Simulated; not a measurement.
# Moving the knobs of a GW run on PbI2 (P6_3mc)

A base run on PbI2 (P6_3mc), then changed inputs.

Main program and level: unnamed code; G0W0 on LDA, plane waves, PAW.

## Step 1: The structure

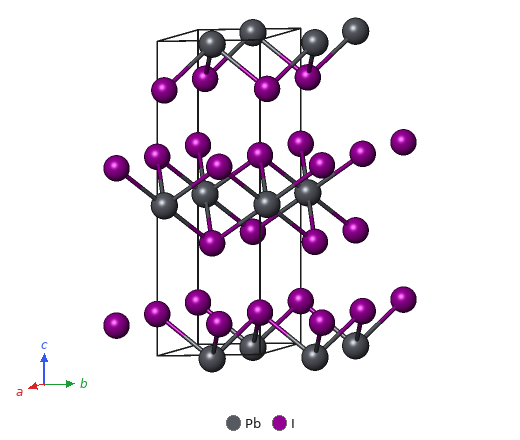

Start, viewed slightly off an axis; lead dark grey, iodine purple. 2×2×1 cells are drawn. Bonds to atoms that aren't drawn are left out. Some periodic images of atoms are drawn too.

The cell and positions come from the Crystallography Open Database and are kept as given unless a step says otherwise. This is not the form that PbI2 usually takes at ambient conditions. Spin-orbit coupling is left out unless a step names it. The default PAW set here is soft_2. Its files were made with PBE.

## Step 2: The base run: 6×6×2 mesh, 587 empty bands, screening to 102 eV

Now the one-shot GW correction: screening in the RPA, then the self-energy of the levels asked for.

Contents of input.yaml:

```yaml
crystal:
  lattice:
    - [4.557, 0.0, 0.0]
    - [-2.2785, 3.946477765, 0.0]
    - [0.0, 0.0, 13.958]
  atoms:
    - { symbol: Pb, position: [0.3333333333, 0.6666666667, 0.0] }
    - { symbol: Pb, position: [0.6666666667, 0.3333333333, 0.5] }
    - { symbol: I, position: [0.3333333333, 0.6666666667, 0.367] }
    - { symbol: I, position: [0.6666666667, 0.3333333333, 0.867] }
    - { symbol: I, position: [0.0, 0.0, 0.633] }
    - { symbol: I, position: [0.0, 0.0, 0.133] }
kpoints:
  mp_grid: { grid: [6, 6, 2] }
hamiltonian:
  xc: lda
scf:
  occupations: { method: fixed }
gw:
  n_empty_bands: 587
  ecut_chi: 102
  qp_bands: [v2, c2]
  qp_kpoints: band_edges
  screening: { model: contour_deformation }
```

Run with:

```
$ dft run input.yaml --threads 3 --pin off --max-ram 64512MiB --backend cuda --events-out ev --progress --plain --runs-dir out --devices 1 --max-vram 24GiB  # rebuilt from the run's record
```

Numbers of over 12 decimals in the logs are rounded to 6 here.

What it wrote:

```text
GPUs: using 1 of 1 available (devices: 1).
Engine: dft, x86_64-unknown-linux-gnu
Pseudopotentials: kind: paw
Pseudopotential: Pb, paw, valence charge 14, recommended cutoff 420 eV (normal), Pb.paw
Pseudopotential: I, paw, valence charge 17, recommended cutoff 420 eV (normal), I.paw
Functional definition: SPW92
  exchange = slater_x
  correlation = pw_c
device memory: the entry about to start is reckoned to put 4.1 GiB on a device that reports 42.0 GiB free (of which the cap on the GPU budget leaves the run 24.0 GiB)
GPU FFT provider: cuFFT
GPU libraries: cuBLAS 13.8.2, cuFFT 12.4.0, cuSOLVER 12.3.4
Crystal: 6 atoms, lattice volume = 251.022 Å³
Basis set: ecut = 420 eV, 4937 PW (Γ)
Bands: 58, of which v1, the nominal top of the filled ones, is band 48 counted from 1 (47 counted from 0)
Symmetry: 12 space group operations
Space group: P63mc (ITA 186), of the structure as read, at distance tolerance 6.3e-5 Å
k-points: 14 of 72
Non-local potential: Pb, projectors of the file, l = 0: 2, l = 1: 2, l = 2: 2, l = 3: 2
Non-local potential: I, projectors of the file, l = 0: 2, l = 1: 2, l = 2: 2, l = 3: 2
PAW form: soft (Blöchl's): semilocal exchange-correlation on the pseudo side does not see the compensation charge
PAW frozen core: Pb, regenerated for the run's functional, and the local potential with it (the file was generated under x = pbe(κ = 0.804, μ = 0.219515), c = pbe(β = 0.066725))
PAW frozen core: I, regenerated for the run's functional, and the local potential with it (the file was generated under x = pbe(κ = 0.804, μ = 0.219515), c = pbe(β = 0.066725))
PAW one-centre angular grid: Pb, 590 points (default); XC on 64 Gauss nodes
PAW one-centre angular grid: I, 590 points (default); XC on 64 Gauss nodes
Initial density: superposition of atomic densities (neutral atoms: chi_scale 0, normalization atom), corrected by the library's trained network
Initial wavefunctions: pseudopotential atomic-orbital guess
GPU buffer pool allocated for 98304 grid points (all kernels)
GPU transforms: local potential and band sums: pruned to the plane-wave sphere, on 30×32×96
Functional: x = slater, c = lda
SCF iter   1: F=—  HF=-52631.618326 eV  |F-HF|=—  |Δ(HF+E_count)|=         —  Δρ=4.04e-3  dr2=3.33e-2  ethr=1.77e-3  ⟨swp⟩=5.0  Hψ=2776  notcnv=0  defer=106
preconditioner: auto → Resta (q_TF=auto, 2.324 Å⁻¹)  ε∞=2.7  [insulator: Δε(μ)=1.998 eV  Ē_g=13.300 eV  n_scr=52 (ndim 8)  ℏωp=17.5 eV  f_vac=0.120  ε∞_Penn≈2.7]
SCF iter   2: F=—  HF=-52631.607840 eV  |F-HF|=—  |Δ(HF+E_count)|=   1.05e-2  Δρ=2.17e-3  dr2=6.17e-3  ethr=3.47e-5  ⟨swp⟩=3.1  Hψ=1285  notcnv=0  defer=111
SCF iter   3: F=—  HF=-52631.606995 eV  |F-HF|=—  |Δ(HF+E_count)|=   8.45e-4  Δρ=3.63e-4  dr2=3.14e-4  ethr=6.43e-6  ⟨swp⟩=2.0  Hψ=1183  notcnv=0  defer=111
[...]
NSCF: frozen V_eff on 14 k-points
G₀W₀ screening: q 1/14
[... further progress lines ...]
SCF converged after 7 iterations
Free energy (F): -52631.606971 eV
Harris-Foulkes:  -52631.606971 eV  (|F-HF|=1.08e-8)
Internal energy: -52631.606971 eV  (E = F + TS)
E sigma→0 (E₀):  -52631.606971 eV
Fermi energy:    4.856360 eV
--- Per-component energies (eV) ---
  E_band       = -1769.562935
  E_kinetic    = 1332.462810
  E_local      = -11014.980916  (includes V_loc(G=0)·N_el)
  E_nonlocal   = 363.953877
  E_hartree    = 5335.234576
  E_xc         = -947.654491
  E_vxc        = -781.472554  (∫ρ·V_xc dr)
  E_paw        = -38837.951333  (= ΣΔE_a)
  E_vpaw       = -2340.004232  (= ΣTr[D̂ρ^β])
  E_aug_tail   = 0.000309  (compensation charges beyond the density's cutoff)
  E_ewald      = -8865.641237
  E_core_change = 2.969433  (= ΣΔE_core)
  E_smearing   = -0.000000  (= −TS)
  E_closure    = -0.000000  (closes the sum)
  Σ components = -52631.606971   (vs F -52631.606971, Δ=0.00e0)
--- Band table (eV; the first three rows and the last of 14) ---
  k-point 0: bands = [... 44 lower, 4.1120, 4.1157, 4.1157, 4.8564, 6.8877, 7.1381, 7.9427, 7.9427, ... 6 higher]
  k-point 1: bands = [... 44 lower, 4.0476, 4.0476, 4.5634, 4.5634, 7.0138, 7.0138, 7.9916, 7.9916, ... 6 higher]
  k-point 2: bands = [... 44 lower, 4.1730, 4.2325, 4.5185, 4.6826, 7.3646, 7.6644, 8.0634, 8.1708, ... 6 higher]
  k-point 13: bands = [... 44 lower, 3.6816, 3.6816, 4.4486, 4.4486, 8.4663, 8.4663, 8.5255, 8.5255, ... 6 higher]
--- G₀W₀: contour deformation, 6 samples at zero and on the imaginary axis and 2 off it, 72 q-points, 587 empty bands' worth ---
  eigenvalues of the whole cell's RPA ε∞ on this k-mesh (on a slab, of 1 + 4πα/V) = 4.9090, 6.6118, 6.6118; static W/v taken at q = 0 is 0.164119
  bands read: the sum over 635 bands ends inside a degenerate multiplet in 8 slots, whose members it reads at an even weight; the widest, k=1: bands 635 to 636 (counted from 1) at 1/2 each
  gw.qp_kpoints: band_edges: 14 of 14 stored k-points solved, in 1 pass; an edge of the gap read off the rows below is read off those points alone
    ik  band        ε_KS         Σx   Σc(E_QP)       V_xc       Z   E_QP_lin       E_QP  E_QP is
     0    47      4.1157   -17.4613     1.8554   -15.0299  0.7476     3.5327     3.5397  root
     0    48      4.8564   -17.2910     1.1480   -15.7101  0.7643     4.4205     4.4235  root
     0    49      6.8877    -7.5313    -3.4389   -11.5434  0.7957     7.4654     7.4609  root
     0    50      7.1381    -7.6717    -3.4104   -11.6171  0.7910     7.6771     7.6731  root
     1    47      4.5634   -17.1061     1.3120   -15.3452  0.7593     4.1111     4.1146  root
     1    48      4.5634   -17.1061     1.3120   -15.3452  0.7593     4.1111     4.1146  root
     1    49      7.0138    -7.6404    -3.4106   -11.6002  0.7934     7.5670     7.5628  root
     1    50      7.0138    -7.6404    -3.4106   -11.6002  0.7934     7.5670     7.5628  root
[...]
13    47      4.4486   -16.8651     1.3911   -14.9900  0.7576     3.9603     3.9647  root
    13    48      4.4486   -16.8651     1.3911   -14.9900  0.7576     3.9603     3.9647  root
    13    49      8.4663    -8.7450    -3.6190   -12.9686  0.7759     9.0774     9.0709  root
    13    50      8.4663    -8.7450    -3.6190   -12.9686  0.7759     9.0774     9.0709  root
```

Run time: 98 s. Hardware: 1 × NVIDIA H100 80GB HBM3 (shared by 3 runs) with 3 threads of AMD EPYC 7R13 (Zen 3), shared host; peak memory 2.9 GiB.

The column dr2 measures how far the density is from self-consistency, as an energy; F and HF (Harris–Foulkes) agree once it is small.

This step gave:

```yaml
bands_summed: 635
rpa_eps_infinity_on_this_mesh_eigenvalues: 4.909, 6.612, 6.612
plane_waves_in_the_screening_matrix: 587
q_points_in_the_mesh: 72
g0w0_gap_on_the_mesh: 3.037 eV
k_of_the_valence_top: 0, 0, 0
k_of_the_conduction_bottom: 0, 0, 0
starting_gap_on_the_mesh: 2.031 eV
z_at_the_valence_top: 0.7643
z_at_the_conduction_bottom: 0.7957
least_direct_g0w0_gap_on_the_computed_points: 3.037 eV
```

The gap on the mesh goes from 2.03 eV to 3.04 eV, a correction of +1.01 eV. Between the two edge states, bare exchange in place of the xc potential would open the gap by 5.59 eV, and correlation takes back 4.59 eV.

## Step 3: Variant: low screening cutoff

Edit input.yaml of step 2 so:

```diff
@@ -19,4 +19,4 @@
 gw:
-  n_empty_bands: 587
-  ecut_chi: 102
+  n_empty_bands: 749
+  ecut_chi: 40
   qp_bands: [v2, c2]
```

What it wrote:

```text
GPUs: using 1 of 1 available (devices: 1).
[...]
GPU FFT provider: cuFFT
GPU libraries: cuBLAS 13.8.2, cuFFT 12.4.0, cuSOLVER 12.3.4
Crystal: 6 atoms, lattice volume = 251.022 Å³
Basis set: ecut = 420 eV, 4937 PW (Γ)
Bands: 58, of which v1, the nominal top of the filled ones, is band 48 counted from 1 (47 counted from 0)
Symmetry: 12 space group operations
[...]
k-points: 14 of 72
[...]
GPU buffer pool allocated for 98304 grid points (all kernels)
[...]
SCF iter   1: F=—  HF=-52631.618326 eV  |F-HF|=—  |Δ(HF+E_count)|=         —  Δρ=4.04e-3  dr2=3.33e-2  ethr=1.77e-3  ⟨swp⟩=5.0  Hψ=2776  notcnv=0  defer=106
[...]
SCF iter   7: F=-52631.606971 eV  HF=-52631.606971 eV  |F-HF|=1.08e-8  |Δ(HF+E_count)|=   9.20e-8  Δρ=2.34e-6  dr2=3.31e-8  ethr=1.04e-10  ⟨swp⟩=15.6  Hψ=3884  notcnv=0
SCF 1 converged in 7 iterations: F = -52631.606971 eV  dr2 = 3.31e-8
[...]
NSCF: frozen V_eff on 14 k-points
[...]
G₀W₀ screening: q 1/14
[... further progress lines ...]
SCF converged after 7 iterations
Free energy (F): -52631.606971 eV
[...]
Internal energy: -52631.606971 eV  (E = F + TS)
E sigma→0 (E₀):  -52631.606971 eV
Fermi energy:    4.856360 eV
[...]
--- Band table (eV; the first three rows and the last of 14) ---
  k-point 0: bands = [... 44 lower, 4.1120, 4.1157, 4.1157, 4.8564, 6.8877, 7.1381, 7.9427, 7.9427, ... 6 higher]
  k-point 1: bands = [... 44 lower, 4.0476, 4.0476, 4.5634, 4.5634, 7.0138, 7.0138, 7.9916, 7.9916, ... 6 higher]
  k-point 2: bands = [... 44 lower, 4.1730, 4.2325, 4.5185, 4.6826, 7.3646, 7.6644, 8.0634, 8.1708, ... 6 higher]
  k-point 13: bands = [... 44 lower, 3.6816, 3.6816, 4.4486, 4.4486, 8.4663, 8.4663, 8.5255, 8.5255, ... 6 higher]
[...]
0    47      4.1157   -17.4613     2.1308   -15.0299  0.7549     3.8132     3.8151  root
     0    48      4.8564   -17.2910     1.4574   -15.7101  0.7715     4.7327     4.7330  root
     0    49      6.8877    -7.5313    -3.3469   -11.5434  0.7969     7.5592     7.5530  root
     0    50      7.1381    -7.6717    -3.3103   -11.6171  0.7929     7.7790     7.7731  root
     1    47      4.5634   -17.1061     1.6077   -15.3452  0.7662     4.4099     4.4103  root
     1    48      4.5634   -17.1061     1.6077   -15.3452  0.7662     4.4099     4.4103  root
     1    49      7.0138    -7.6404    -3.3138   -11.6002  0.7950     7.6656     7.6597  root
     1    50      7.0138    -7.6404    -3.3138   -11.6002  0.7950     7.6656     7.6597  root
[...]
13    47      4.4486   -16.8651     1.6747   -14.9900  0.7642     4.2475     4.2482  root
    13    48      4.4486   -16.8651     1.6747   -14.9900  0.7642     4.2475     4.2482  root
    13    49      8.4663    -8.7450    -3.4666   -12.9686  0.7791     9.2339     9.2232  root
    13    50      8.4663    -8.7450    -3.4666   -12.9686  0.7791     9.2339     9.2232  root
```

Elapsed: 47 s, on 1 × NVIDIA H100 80GB HBM3 (shared by 3 runs) with 3 threads; peak memory 2.6 GiB; 83 s of CPU time.

Against the base:

```csv
setting,base,variant
empty bands,587,749
screening cutoff (eV),102,40
```

```csv
quantity,variant,base
starting gap on the mesh,2.031,2.031
G0W0 gap on the mesh,2.820,3.037
least direct G0W0 gap on the computed points,2.820,3.037
Z at the valence top,0.772,0.764
Z at the conduction bottom,0.797,0.796
```

## Step 4: Summary of results

```json
{
  "base": "3.04 eV, 98 s",
  "low screening cutoff": "2.82 eV, 47 s"
}
```

**Reading.** Low screening cutoff: the gap moves by −0.22 eV and the time by a factor of 0.48; such settings are too crude to quote. The variant differs from the base in empty bands and screening cutoff together, so the change can't be laid to one of them. All runs here use a coarse mesh and modest cutoffs; they test settings and are not final values. Where an edge is built on 6p states of lead, bismuth or thallium, scalar-relativistic gaps usually stand too wide, by a few tenths to over one eV. The many-body steps are scalar-relativistic: spin-orbit coupling is not in them.

[Paths, hosts, dates, memory and timing lines, banners, echoed tables and standing remarks are left out of the program output.]

[Logs are printed without paths, hosts, clocks, repeated set-up lines and the standing remarks that a program may print on its own settings, such as how far it seeks lower states.]

[Runs of the session that timed out or met a known fault of the program may be left out.]

[Cells called generated may have been cut or substituted from an entry of the Crystallography Open Database or the Materials Project.]

[Hosts, paths, dates, database ids (printed as entryN), source tags and the programs' standing remarks are cut or masked in the printed files.]
